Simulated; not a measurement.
## KVF3, mode at Γ of 13.4i cm⁻¹, pattern of space group no. 12: energy from the parent against largest atomic shift, fitted and tested on a withheld row

System: KVF3, mode at Γ of 13.4i cm⁻¹, pattern of space group no. 12, 2 K, 2 V and 6 F in the cell. Cell as run: a = 5.785, b = 5.785, c = 5.785 Å, angles 90.0, 60.0, 60.0°, 10 atoms. From the study “KVF3 (Pm-3m): a soft mode frozen in”.

Method: DFT PBEsol, scalar-relativistic, plane waves, PAW; PAW set soft_1. Settings shared by all rows: cutoff 420 eV, 8×8×8 k-mesh, Gaussian occupations, smearing width 0.02 eV.

Results; the value marked ? is withheld:

```
largest atomic shift (Å)  energy from the parent (meV/atom)
                       0                               0.00
                    0.04                               0.00
                    0.08                               0.00
                    0.14                               0.11
                    0.22                               0.83
                    0.32                                  ?
                    0.45                              16.16
```

Q: What energy from the parent should the row at largest atomic shift = 0.32 Å hold? Fit a suitable law to the other rows.

**Law.** Measured from the parent, where it is zero, the energy is expanded in even powers of the amplitude, as for a mode whose two signs are alike. In symbols, E = c2 u² + c4 u⁴ + c6 u⁶, with energy from the parent in meV/atom.

**Fit.** Least squares on 5 rows gives c2 = -2.2649, c4 = 399.843 and c6 = 26.8043.

```
largest atomic shift (Å)  computed     fit  computed − fit
                    0.04      0.00  -0.003           0.003
                    0.08      0.00   0.002          -0.002
                    0.14      0.11   0.109           0.001
                    0.22      0.83   0.830           0.000
                    0.45     16.16  16.160           0.000
```

The quadratic term is negative, so the parent is unstable along this mode; the fit's minimum lies at u = 0.0532 Å, 0.00321 meV/atom down.

**Prediction.** At largest atomic shift = 0.32 Å the law predicts 3.990 meV/atom. The computed value is 4.00 meV/atom, 0.010 above the prediction (0.3 % of it). The row lies between fitted rows, so this is an interpolation. The miss is 7.2 times the rms residual of the fit, 0.001.

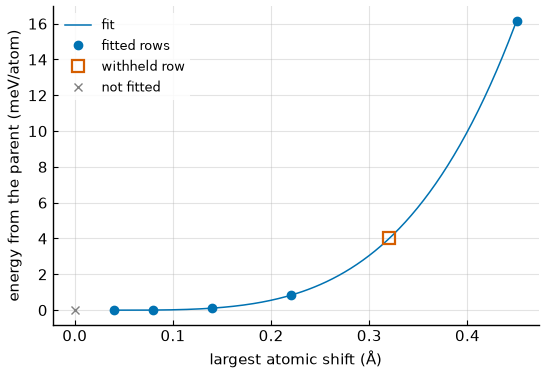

The rows, the fitted law and the withheld row.

Wall times in the study that this comes from, which may hold more runs than are used here (PBEsol, spin-polarised, KVF3, cutoff 420 eV), all on 4 threads of Arm Neoverse V1, shared host:

| run | atoms | k-mesh | runs | wall time |
| --- | --- | --- | --- | --- |
| SCF | 5 | 8×8×8 | 1 | 3.5 s |
| SCF | 10 | 8×8×8 | 21 | 8 to 70 s each |
| SCF | 10 | 8×8×4 | 1 | 13 s |
| SCF | 10 | 4×4×4 | 1 | 2.5 s |
| cell relaxation | 10 | 8×8×8 | 2 | 14 to 35 s each |
| DFPT phonons | 10 | 8×8×8 | 1 | 28 min |

[Logs are printed without paths, hosts, clocks, repeated set-up lines and the standing remarks that a program may print on its own settings, such as how far it seeks lower states.]

[Hosts, paths, dates, database ids (printed as entryN), source tags and the programs' standing remarks are cut or masked in the printed files.]
